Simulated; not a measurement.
# SiO2 (P3_121): Cu_i (void), q = +1

Aim: the structure, spin and electronic states of Cu_i (void) in SiO2 (P3_121) with charge +1. The model is a cell of 72 host atoms with 1 Cu put in.

Calculated with an electronic-structure code; plane-wave PAW DFT, r2SCAN; relaxation and single points of a defect supercell at fixed charge in a uniform background.

## Step 1: The structure

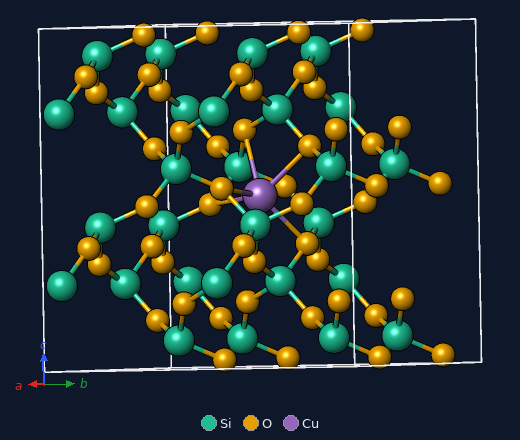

The starting structure, seen slightly off an axis (silicon teal, oxygen orange, copper purple). Some periodic images of atoms are drawn too.

The cell holds 73 atoms: 24 Si, 48 O and 1 Cu. Cell: a = 9.842 Å, b = 9.842 Å, c = 10.833 Å, α = 90.0°, β = 90.0°, γ = 120.0°. It derives from SiO2 (space group P3_121). Nearest the centre at fractional (1.000, 0.173, 0.083): Cu73 at 0.00 Å, O54 at 2.26 Å, O6 at 2.26 Å, O59 at 2.27 Å, O7 at 2.27 Å, O13 at 2.39 Å, O44 at 2.39 Å, Si1 at 2.47 Å. The cell carries charge +1.

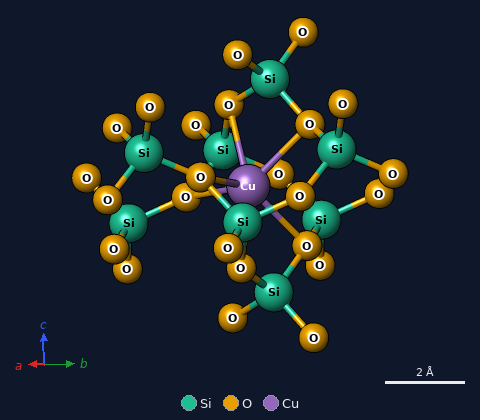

The atoms within 5 Å of the centre.

Known beforehand: the electronic dielectric constant, (2.49, 2.49, 2.52), and the static one, (4.64, 4.64, 4.86), computed on the host (DFPT, PBEsol, on the r2SCAN cell), and a cell off the functional's own equilibrium shifts the ionic part.

The cell's shortest repeat is 9.8 Å.

## Step 2: Relaxation, r2SCAN

Each atom starts 0.05 Å or so off its site in a random direction: a symmetric start keeps its symmetry, and would miss off-centre moves and Jahn–Teller distortions. Forces are taken at one point at (¼, ¼, ¼). The cell holds 1 electron fewer than the neutral one, with a uniform background that keeps it neutral on the whole.

Contents of qp1.relax/input.yaml:

```yaml
crystal:
  lattice:
    - [9.84220413, 0.0, 0.0]
    - [-4.92110207, 8.52359881, 0.0]
    - [0.0, 0.0, 10.83306953]
  atoms:
    - { symbol: Si, position: [0.26551436, 0.26551436, 0.0] }
    - { symbol: Si, position: [0.0, 0.23448564, 0.33333333] }
    - { symbol: Si, position: [0.23448564, 0.0, 0.16666667] }
    - { symbol: O, position: [0.13451903, 0.2066065, 0.39229212] }
    - { symbol: O, position: [0.2933935, 0.42791253, 0.05895878] }
    - { symbol: O, position: [0.07208747, 0.36548097, 0.22562545] }
    - { symbol: O, position: [0.2066065, 0.13451903, 0.10770788] }
    - { symbol: O, position: [0.36548097, 0.07208747, 0.27437455] }
    - { symbol: O, position: [0.42791253, 0.2933935, 0.44104122] }
    - { symbol: Si, position: [0.26551436, 0.26551436, 0.5] }
    - { symbol: Si, position: [0.0, 0.23448564, 0.83333333] }
    - { symbol: Si, position: [0.23448564, 0.0, 0.66666667] }
    - { symbol: O, position: [0.13451903, 0.2066065, 0.89229212] }
    - { symbol: O, position: [0.2933935, 0.42791253, 0.55895878] }
    - { symbol: O, position: [0.07208747, 0.36548097, 0.72562545] }
    - { symbol: O, position: [0.2066065, 0.13451903, 0.60770788] }
    - { symbol: O, position: [0.36548097, 0.07208747, 0.77437455] }
    - { symbol: O, position: [0.42791253, 0.2933935, 0.94104122] }
    - { symbol: Si, position: [0.26551436, 0.76551436, 0.0] }
    - { symbol: Si, position: [0.0, 0.73448564, 0.33333333] }
    - { symbol: Si, position: [0.23448564, 0.5, 0.16666667] }
    - { symbol: O, position: [0.13451903, 0.7066065, 0.39229212] }
    - { symbol: O, position: [0.2933935, 0.92791253, 0.05895878] }
    - { symbol: O, position: [0.07208747, 0.86548097, 0.22562545] }
    - { symbol: O, position: [0.2066065, 0.63451903, 0.10770788] }
    - { symbol: O, position: [0.36548097, 0.57208747, 0.27437455] }
    - { symbol: O, position: [0.42791253, 0.7933935, 0.44104122] }
    - { symbol: Si, position: [0.26551436, 0.76551436, 0.5] }
    - { symbol: Si, position: [0.0, 0.73448564, 0.83333333] }
    - { symbol: Si, position: [0.23448564, 0.5, 0.66666667] }
    - { symbol: O, position: [0.13451903, 0.7066065, 0.89229212] }
    - { symbol: O, position: [0.2933935, 0.92791253, 0.55895878] }
    - { symbol: O, position: [0.07208747, 0.86548097, 0.72562545] }
    - { symbol: O, position: [0.2066065, 0.63451903, 0.60770788] }
    - { symbol: O, position: [0.36548097, 0.57208747, 0.77437455] }
    - { symbol: O, position: [0.42791253, 0.7933935, 0.94104122] }
    - { symbol: Si, position: [0.76551436, 0.26551436, 0.0] }
    - { symbol: Si, position: [0.5, 0.23448564, 0.33333333] }
    - { symbol: Si, position: [0.73448564, 0.0, 0.16666667] }
    - { symbol: O, position: [0.63451903, 0.2066065, 0.39229212] }
    - { symbol: O, position: [0.7933935, 0.42791253, 0.05895878] }
    - { symbol: O, position: [0.57208747, 0.36548097, 0.22562545] }
    - { symbol: O, position: [0.7066065, 0.13451903, 0.10770788] }
    - { symbol: O, position: [0.86548097, 0.07208747, 0.27437455] }
    - { symbol: O, position: [0.92791253, 0.2933935, 0.44104122] }
    - { symbol: Si, position: [0.76551436, 0.26551436, 0.5] }
    - { symbol: Si, position: [0.5, 0.23448564, 0.83333333] }
    - { symbol: Si, position: [0.73448564, 0.0, 0.66666667] }
    - { symbol: O, position: [0.63451903, 0.2066065, 0.89229212] }
    - { symbol: O, position: [0.7933935, 0.42791253, 0.55895878] }
    - { symbol: O, position: [0.57208747, 0.36548097, 0.72562545] }
    - { symbol: O, position: [0.7066065, 0.13451903, 0.60770788] }
    - { symbol: O, position: [0.86548097, 0.07208747, 0.77437455] }
    - { symbol: O, position: [0.92791253, 0.2933935, 0.94104122] }
    - { symbol: Si, position: [0.76551436, 0.76551436, 0.0] }
    - { symbol: Si, position: [0.5, 0.73448564, 0.33333333] }
    - { symbol: Si, position: [0.73448564, 0.5, 0.16666667] }
    - { symbol: O, position: [0.63451903, 0.7066065, 0.39229212] }
    - { symbol: O, position: [0.7933935, 0.92791253, 0.05895878] }
    - { symbol: O, position: [0.57208747, 0.86548097, 0.22562545] }
    - { symbol: O, position: [0.7066065, 0.63451903, 0.10770788] }
    - { symbol: O, position: [0.86548097, 0.57208747, 0.27437455] }
    - { symbol: O, position: [0.92791253, 0.7933935, 0.44104122] }
    - { symbol: Si, position: [0.76551436, 0.76551436, 0.5] }
    - { symbol: Si, position: [0.5, 0.73448564, 0.83333333] }
    - { symbol: Si, position: [0.73448564, 0.5, 0.66666667] }
    - { symbol: O, position: [0.63451903, 0.7066065, 0.89229212] }
    - { symbol: O, position: [0.7933935, 0.92791253, 0.55895878] }
    - { symbol: O, position: [0.57208747, 0.86548097, 0.72562545] }
    - { symbol: O, position: [0.7066065, 0.63451903, 0.60770788] }
    - { symbol: O, position: [0.86548097, 0.57208747, 0.77437455] }
    - { symbol: O, position: [0.92791253, 0.7933935, 0.94104122] }
    - { symbol: Cu, position: [1.0, 0.173454, 0.083333] }
  host:
    repeats: [2, 2, 2]
    atoms:
      - { symbol: Si, position: [0.53102872, 0.53102872, 0.0] }
      - { symbol: Si, position: [0.0, 0.46897128, 0.66666667] }
      # ... 7 more atoms of the perfect host
total_charge: 1
basis:
  ecutwfc: 500
  xc_grid: 2
hamiltonian:
  xc: r2scan
  pseudopotentials: { kind: paw, paw: { folder: soft_1 } }
kpoints:
  mp_grid: { grid: [1, 1, 1], shift: [0.25, 0.25, 0.25] }
scf:
  occupations: { method: fixed }
  max_iter: 60
output:
  forces: true
  charged_corrections:
    epsilon: [2.49, 2.49, 2.52]
    static_epsilon: [4.64, 4.64, 4.86]
    defect_position: [1.0, 0.173454, 0.083333]
relax:
  f_tol: 0.02
  max_steps: 80
  random_displacement: { amplitude: 0.05, seed: 5015 }
checkpoint:
  write: "../qp1.relax.run"
  compress: false
  write_wavefunctions: true
  write_every: 100000
```

On the command line:

```bash
dft run input.yaml --threads 4 --pin off --max-ram 15073MiB --backend cpu --events-out ev --progress --plain --runs-dir out
```

Numbers of over 12 decimals in the logs are rounded to 6 here.

The program printed:

```text
[... repeated set-up lines and file paths are left out, and long positions are rounded to six places ...]
Engine: dft, aarch64-unknown-linux-gnu
Pseudopotentials: kind: paw
Pseudopotential: Si, paw, valence charge 4, recommended cutoff 500 eV (meta_gga), soft_1/Si.paw
Pseudopotential: O, paw, valence charge 6, recommended cutoff 500 eV (meta_gga), soft_1/O.paw
Pseudopotential: Cu, paw, valence charge 19, recommended cutoff 500 eV (meta_gga), soft_1/Cu.paw
Functional definition: r2SCAN
  parameter k0 = 0.174
  parameter k1 = 0.065
  parameter a1 = 4.9479
  exchange = r2scan_x(k0 = k0, k1 = k1, a1 = a1)
  correlation = r2scan_c
Crystal: 73 atoms, lattice volume = 908.797 Å³
Basis set: ecut = 500 eV, 23025 PW (Γ), exchange–correlation on 144×144×160 points (8 copies of the dense FFT grid, shifted against one another)
Bands: 274, of which v1, the nominal top of the filled ones, is band 201 counted from 1 (200 counted from 0)
Symmetry: 1 space group operations
k-points: 1
Non-local potential: Si, projectors of the file, l = 0: 2, l = 1: 2, l = 2: 1
Non-local potential: O, projectors of the file, l = 0: 2, l = 1: 2, l = 2: 1
Non-local potential: Cu, projectors of the file, l = 0: 3, l = 1: 2, l = 2: 3, l = 3: 1
PAW form: soft (Blöchl's): semilocal exchange-correlation on the pseudo side does not see the compensation charge
PAW frozen core: Si, regenerated for the run's functional (the file was generated under x = pbe(κ = 0.804, μ = 0.219515), c = pbe(β = 0.066725))
PAW frozen core: O, regenerated for the run's functional (the file was generated under x = pbe(κ = 0.804, μ = 0.219515), c = pbe(β = 0.066725))
PAW frozen core: Cu, regenerated for the run's functional (the file was generated under x = pbe(κ = 0.804, μ = 0.219515), c = pbe(β = 0.066725))
PAW one-centre angular grid: Si, 302 points (default); XC on 160 Gauss nodes
PAW one-centre angular grid: O, 302 points (default); XC on 160 Gauss nodes
PAW one-centre angular grid: Cu, 590 points (default); XC on 160 Gauss nodes
Initial density: superposition of atomic densities (chi_scale 0.1, normalization cell, long waves kept (reshape's long-wave potential 0.78 eV rms))
Initial wavefunctions: pseudopotential atomic-orbital guess
Functional: x = r2scan, c = r2scan; τ floored in thin density (d = 2e-4 eV/Å³)
SCF iter   1: F=—  HF=-49391.955868 eV  |F-HF|=—  |Δ(HF+E_count)|=         —  Δρ=1.44e-1  dr2=1.66e2  dr2_τ=1.62e1  ethr=3.10e-3  ⟨swp⟩=6.0  Hψ=1039  notcnv=0  defer=71
preconditioner: auto → Resta (q_TF=auto, 2.382 Å⁻¹)  ε∞=2.6  [insulator: Δε(μ)=2.683 eV  Ē_g=19.189 eV  n_scr=212 (ndim 8)  ℏωp=24.4 eV  f_vac=0.007  ε∞_Penn≈2.6]
SCF iter   2: F=—  HF=-49350.495011 eV  |F-HF|=—  |Δ(HF+E_count)|=    4.15e1  Δρ=4.50e-2  dr2=1.08e1  dr2_τ=2.95e0  ethr=3.10e-3  ⟨swp⟩=4.0  Hψ=646  notcnv=0  defer=69
SCF iter   3: F=—  HF=-49352.571081 eV  |F-HF|=—  |Δ(HF+E_count)|=    2.08e0  Δρ=2.59e-2  dr2=4.05e0  dr2_τ=2.60e-1  ethr=2.68e-3  ⟨swp⟩=3.0  Hψ=415  notcnv=0  defer=69
SCF iter   4: F=—  HF=-49352.860892 eV  |F-HF|=—  |Δ(HF+E_count)|=   2.90e-1  Δρ=1.84e-2  dr2=1.54e0  dr2_τ=5.52e-2  ethr=1.01e-3  ⟨swp⟩=4.0  Hψ=498  notcnv=0  defer=71
SCF iter   5: F=—  HF=-49352.928683 eV  |F-HF|=—  |Δ(HF+E_count)|=   6.78e-2  Δρ=4.15e-3  dr2=1.02e-1  dr2_τ=1.15e-2  ethr=3.82e-4  ⟨swp⟩=3.0  Hψ=491  notcnv=0  defer=71
SCF iter   6: F=—  HF=-49352.925064 eV  |F-HF|=—  |Δ(HF+E_count)|=   3.62e-3  Δρ=1.39e-3  dr2=1.24e-2  dr2_τ=9.84e-4  ethr=2.55e-5  ⟨swp⟩=3.0  Hψ=489  notcnv=0  defer=71
SCF iter   7: F=—  HF=-49352.928696 eV  |F-HF|=—  |Δ(HF+E_count)|=   3.63e-3  Δρ=4.02e-4  dr2=1.34e-3  dr2_τ=1.22e-4  ethr=3.09e-6  ⟨swp⟩=2.0  Hψ=408  notcnv=0  defer=71
SCF iter   8: F=—  HF=-49352.929953 eV  |F-HF|=—  |Δ(HF+E_count)|=   1.26e-3  Δρ=1.89e-4  dr2=1.76e-4  dr2_τ=4.48e-6  ethr=3.34e-7  ⟨swp⟩=2.0  Hψ=406  notcnv=0  defer=71
SCF iter   9: F=—  HF=-49352.929984 eV  |F-HF|=—  |Δ(HF+E_count)|=   3.11e-5  Δρ=5.67e-5  dr2=1.95e-5  dr2_τ=1.95e-6  ethr=4.39e-8  ⟨swp⟩=2.0  Hψ=305  notcnv=0  defer=71
SCF iter  10: F=-49352.929979 eV  HF=-49352.929981 eV  |F-HF|=2.48e-6  |Δ(HF+E_count)|=   2.72e-6  Δρ=1.64e-5  dr2=2.21e-6  dr2_τ=2.09e-7  ethr=2.49e-9  ⟨swp⟩=5.0  Hψ=834  notcnv=0
SCF 1 converged in 10 iterations: F = -49352.929979 eV  dr2 = 2.21e-6
  greatest PAW one-centre occupation: 1.002 electrons in one spin orbital (limit 2), on the Cu atom at site 72 (counted from 0), in its partial waves of l = 0
relax step   1: F+E_penalty+E_count = -49352.92997866 eV  Δ(F+E_penalty+E_count) = +0.000e0 eV  max|allowed force component| = 4.642e0 eV/Å  Δτ_max = 0.0000 Å  (10 SCF iters, dr2 threshold 1.00e-5 eV, accepted)
[... the SCF cycles and remarks between the steps are left out from here to the last step ...]
relax step   2: F+E_penalty+E_count = -49355.08558311 eV  Δ(F+E_penalty+E_count) = -2.156e0 eV  max|allowed force component| = 3.019e0 eV/Å  Δτ_max = 0.0483 Å  (7 SCF iters, dr2 threshold 1.00e-4 eV, accepted)
relax step   3: F+E_penalty+E_count = -49356.55114762 eV  Δ(F+E_penalty+E_count) = -1.466e0 eV  max|allowed force component| = 9.756e-1 eV/Å  Δτ_max = 0.2000 Å  (7 SCF iters, dr2 threshold 1.00e-4 eV, accepted)
relax step   4: F+E_penalty+E_count = -49356.81355777 eV  Δ(F+E_penalty+E_count) = -2.624e-1 eV  max|allowed force component| = 2.718e-1 eV/Å  Δτ_max = 0.2000 Å  (7 SCF iters, dr2 threshold 9.94e-5 eV, accepted)
relax step   5: F+E_penalty+E_count = -49356.88859080 eV  Δ(F+E_penalty+E_count) = -7.503e-2 eV  max|allowed force component| = 2.365e-1 eV/Å  Δτ_max = 0.1949 Å  (8 SCF iters, dr2 threshold 5.74e-6 eV, accepted)
relax step   6: F+E_penalty+E_count = -49356.93947194 eV  Δ(F+E_penalty+E_count) = -5.088e-2 eV  max|allowed force component| = 3.785e-1 eV/Å  Δτ_max = 0.1695 Å  (8 SCF iters, dr2 threshold 4.34e-6 eV, accepted)
relax step   7: F+E_penalty+E_count = -49357.02682160 eV  Δ(F+E_penalty+E_count) = -8.735e-2 eV  max|allowed force component| = 2.212e-1 eV/Å  Δτ_max = 0.1950 Å  (7 SCF iters, dr2 threshold 1.00e-4 eV, accepted)
relax step   8: F+E_penalty+E_count = -49357.10601558 eV  Δ(F+E_penalty+E_count) = -7.919e-2 eV  max|allowed force component| = 1.283e-1 eV/Å  Δτ_max = 0.2000 Å  (7 SCF iters, dr2 threshold 1.67e-5 eV, accepted)
relax step   9: F+E_penalty+E_count = -49357.13871176 eV  Δ(F+E_penalty+E_count) = -3.270e-2 eV  max|allowed force component| = 2.129e-1 eV/Å  Δτ_max = 0.1738 Å  (8 SCF iters, dr2 threshold 5.54e-6 eV, accepted)
relax step  10: F+E_penalty+E_count = -49357.14981995 eV  Δ(F+E_penalty+E_count) = -1.111e-2 eV  max|allowed force component| = 3.552e-2 eV/Å  Δτ_max = 0.0273 Å  (6 SCF iters, dr2 threshold 1.53e-5 eV, accepted)
SCF iter   1: F=—  HF=-49357.142962 eV  |F-HF|=—  |Δ(HF+E_count)|=         —  Δρ=1.23e-3  dr2=1.17e-2  dr2_τ=5.75e-2  ethr=1.27e-5  ⟨swp⟩=6.0  Hψ=549  notcnv=0  defer=71
SCF iter   2: F=—  HF=-49357.149557 eV  |F-HF|=—  |Δ(HF+E_count)|=   6.60e-3  Δρ=6.54e-4  dr2=2.15e-3  dr2_τ=8.04e-5  ethr=2.92e-6  ⟨swp⟩=3.0  Hψ=492  notcnv=0  defer=71
SCF iter   3: F=—  HF=-49357.149784 eV  |F-HF|=—  |Δ(HF+E_count)|=   2.27e-4  Δρ=4.04e-4  dr2=8.34e-4  dr2_τ=3.12e-5  ethr=5.35e-7  ⟨swp⟩=3.0  Hψ=409  notcnv=0  defer=71
SCF iter   4: F=—  HF=-49357.149706 eV  |F-HF|=—  |Δ(HF+E_count)|=   7.80e-5  Δρ=2.36e-4  dr2=2.73e-4  dr2_τ=1.07e-5  ethr=2.08e-7  ⟨swp⟩=2.0  Hψ=407  notcnv=0  defer=69
SCF iter   5: F=—  HF=-49357.149655 eV  |F-HF|=—  |Δ(HF+E_count)|=   5.15e-5  Δρ=7.62e-5  dr2=2.69e-5  dr2_τ=9.39e-7  ethr=6.80e-8  ⟨swp⟩=2.0  Hψ=406  notcnv=0  defer=69
SCF iter   6: F=—  HF=-49357.150430 eV  |F-HF|=—  |Δ(HF+E_count)|=   7.75e-4  Δρ=1.80e-5  dr2=1.80e-6  dr2_τ=1.25e-7  ethr=6.68e-9  ⟨swp⟩=2.0  Hψ=406  notcnv=0  defer=69
SCF iter   7: F=-49357.150430 eV  HF=-49357.150430 eV  |F-HF|=1.25e-8  |Δ(HF+E_count)|=   1.08e-7  Δρ=3.44e-6  dr2=8.38e-8  dr2_τ=3.29e-9  ethr=2.49e-11  ⟨swp⟩=4.0  Hψ=1039  notcnv=0
SCF 11 converged in 7 iterations: F = -49357.150430 eV  dr2 = 8.38e-8
relax step  11: F+E_penalty+E_count = -49357.15043037 eV  Δ(F+E_penalty+E_count) = -6.104e-4 eV  max|allowed force component| = 1.429e-2 eV/Å  Δτ_max = 0.0171 Å  (7 SCF iters, accepted)
NSCF: frozen V_eff on 1 k-points
the band table was solved once a step of the walk had ended and its energy, with any forces and stress, was formed, with the checks that follow a solve (1497 applications of the Hamiltonian). They found nothing against the state; [...]
iter 1 solved again at ethr=2.08e-11 eV; its pass at ethr=3.10e-3 eV (dr2=8.38e-8 eV) is discarded
SCF iter   1: F=—  HF=-49357.150430 eV  |F-HF|=—  |Δ(HF+E_count)|=         —  Δρ=3.44e-6  dr2=8.38e-8  dr2_τ=3.30e-9  ethr=2.08e-11  ⟨swp⟩=1.0  Hψ=764  notcnv=0
SCF iter   2: F=-49357.150430 eV  HF=-49357.150430 eV  |F-HF|=2.78e-9  |Δ(HF+E_count)|=   2.20e-8  Δρ=2.08e-6  dr2=3.86e-8  dr2_τ=1.04e-9  ethr=2.08e-11  ⟨swp⟩=4.0  Hψ=685  notcnv=0
SCF 12 converged in 2 iterations: F = -49357.150430 eV  dr2 = 3.86e-8
NSCF: frozen V_eff on 1 k-points
the band table was solved once a step of the walk had ended and its energy, with any forces and stress, was formed, with the checks that follow a solve (959 applications of the Hamiltonian). They found nothing against the state; [...]
SCF converged after 2 iterations
Free energy (F): -49357.150430 eV
Harris-Foulkes:  -49357.150430 eV  (|F-HF|=2.78e-9)
Internal energy: -49357.150430 eV  (E = F + TS)
E sigma→0 (E₀):  -49357.150430 eV
Fermi energy:    4.808807 eV
--- Per-component energies (eV) ---
  E_band       = -2425.074575
  E_kinetic    = 9649.698587
  E_local      = -30959.826354  (includes V_loc(G=0)·N_el)
  E_nonlocal   = 3908.357519
  E_hartree    = 11982.086469
  E_xc         = -4773.620980
  E_vxc        = -6298.171377  (∫ρ·V_xc dr)
  E_paw        = -22250.145838  (= ΣΔE_a)
  E_vpaw       = -3082.583086  (= ΣTr[D̂ρ^β])
  E_aug_tail   = 0.013914  (compensation charges beyond the density's cutoff)
  E_vtau       = 393.250074  (kinetic-family band-sum trace: ∫τ·v_τ [+ j·A + Jᵃ·Aᵃ] dr)
  E_ewald      = -16910.045072
  E_core_change = -3.668675  (= ΣΔE_core)
  E_smearing   = -0.000000  (= −TS)
  E_closure    = -0.000000  (closes the sum)
  E_deformation_potential = 12.139901  (in the stress; not in F)
  Σ components = -49357.150430   (vs F -49357.150430, Δ=0.00e0)
--- Forces (eV/Å), atoms counted from 1 ---
  atom   1  Si    -0.00562293    -0.00518064     0.00157292
  atom   2  Si     0.00195251     0.00450922     0.00060348
  [... 2 atoms left out ...]
  atom   5  O     -0.00091313    -0.00207679    -0.00180593
  atom   6  O     -0.00174905    -0.00128151    -0.00161973
  atom   7  O     -0.00193270     0.00037883    -0.00335396
  [... 5 atoms left out ...]
  atom  13  O      0.00244969     0.00183827     0.00018016
  [... 25 atoms left out ...]
  atom  39  Si     0.00975440     0.00244869    -0.00340048
  [... 4 atoms left out ...]
  atom  44  O     -0.00226921     0.00001902     0.00159806
  [... 9 atoms left out ...]
  atom  54  O      0.00207925     0.00102407     0.00222418
  [... 4 atoms left out ...]
  atom  59  O      0.00085462     0.00305816     0.00380061
  [... 13 atoms left out ...]
  atom  73  Cu     0.00390990    -0.00765556     0.00015778
  max |Σ_I F_I| component: 1.10e-3 eV/Å
--- Charged-cell corrections in eV (Makov–Payne, q = +1.000 e, ε = [4.640, 4.640, 4.860]) ---
  F (periodic)     = -49357.150430  (uncorrected; the corrections below are reported, never added to it)
  E_corr1          = +0.447975  (monopole, q²α_M/2ε̄L, of the cell on which ε is isotropic)
  F Makov-Payne    = -49356.702456  (F + E_corr1; no measured alignment; for a localised charge, not one spread in a band: unchecked)
  no potential alignment in this run, which stands beside a crystal: run the host's input off dft write-host-input, and read the two finished runs by dft place-levels (neither reads a slab, a wire or a sheet, whose cell leaves a vacuum)
--- Band table (eV) ---
  k-point 0: bands = ["-109.4704", "-65.4348", "-65.3820", "-65.2676", [... 266 left out ...] "15.1636", "15.2032", "15.2577", "15.2909"]
--- Relaxed structure (11 steps of the walk, 11 accepted, 0 SCFs on fresh bases) ---
  F+E_penalty+E_count = -49357.15043037 eV   max|allowed force component| = 1.429e-2 eV/Å
  atoms:
    - { symbol: Si, position: [0.283720, 0.281123, -0.003433] }
    - { symbol: Si, position: [-0.003181, 0.232977, 0.332338] }
    [... 2 atoms left out ...]
    - { symbol: O, position: [0.305730, 0.435642, 0.063504] }
    - { symbol: O, position: [0.071196, 0.358421, 0.220501] }
    - { symbol: O, position: [0.222497, 0.139998, 0.103172] }
    [... 5 atoms left out ...]
    - { symbol: O, position: [0.145076, 0.216613, 0.894060] }
    [... 25 atoms left out ...]
    - { symbol: Si, position: [0.716693, -0.002534, 0.170543] }
    [... 4 atoms left out ...]
    - { symbol: O, position: [0.855184, 0.071584, 0.273144] }
    [... 9 atoms left out ...]
    - { symbol: O, position: [0.929176, 0.287681, 0.946385] }
    [... 4 atoms left out ...]
    - { symbol: O, position: [0.777981, 0.917614, 0.063982] }
    [... 13 atoms left out ...]
    - { symbol: Cu, position: [1.000238, 0.036168, 0.083487] }
```

Elapsed: 4.1 min, on 4 threads of Arm Neoverse V1, shared host; peak memory 2.2 GiB.

(Part 1 of 2 ends here.)

[Logs are printed without paths, hosts, clocks, repeated set-up lines and the standing remarks that a program may print on its own settings, such as how far it seeks lower states.]

[Hosts, paths, dates, database ids (printed as entryN), source tags and the programs' standing remarks are cut or masked in the printed files.]

[A defect's name tells the site on which it was built; relaxed atoms can leave that site.]

[For some hosts the program warned that the k-mesh of the response run may be too coarse for force constants and the static dielectric constant; such warnings are not shown here.]
